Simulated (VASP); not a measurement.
# Infrared spectrum of MoS₂ from first principles

MoS₂ in the hexagonal space group P6₃/mmc; a = 3.184 Å and c = 13.973 Å. The modes were computed with PBE in VASP (8 × 8 × 2 k-points), at the computed lattice constants. Each line is drawn with a width of 12 cm⁻¹, chosen for the plot; the lines are those of transverse modes, and the longitudinal ones of polar modes lie higher.

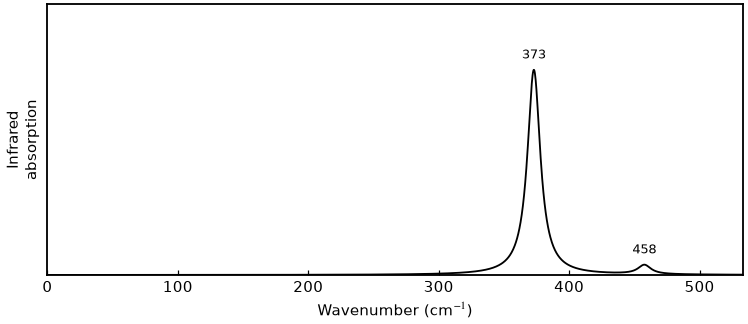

Of the 18 modes at the zone centre three are acoustic. The other 15 lie at ten frequencies. In the infrared spectrum the mode at 373.0 cm⁻¹ stands out.

| frequency (cm⁻¹) | modes | infrared (strongest = 100) |
| --- | --- | --- |
| 9.2 | 2 | 0 |
| 19.0 | 1 | 0 |
| 276.5 | 2 | 0 |
| 276.7 | 2 | 0 |
| 373.0 | 2 | 100 |
| 373.2 | 2 | 0 |
| 397.0 | 1 | 0 |
| 397.4 | 1 | 0 |
| 457.7 | 1 | 4.5 |
| 458.6 | 1 | 0 |

Its layers are held together partly by dispersion forces, which PBE leaves out, so spacings and soft modes between them are uncertain.

Cost of the run (VASP, DFPT phonons and dielectric response, PBE, MoS2, 6 atoms, k-mesh 8×8×2, cutoff 450 eV): 7.4 min of wall time on 4 MPI ranks of AMD EPYC 9R14 (Zen 4), shared host.
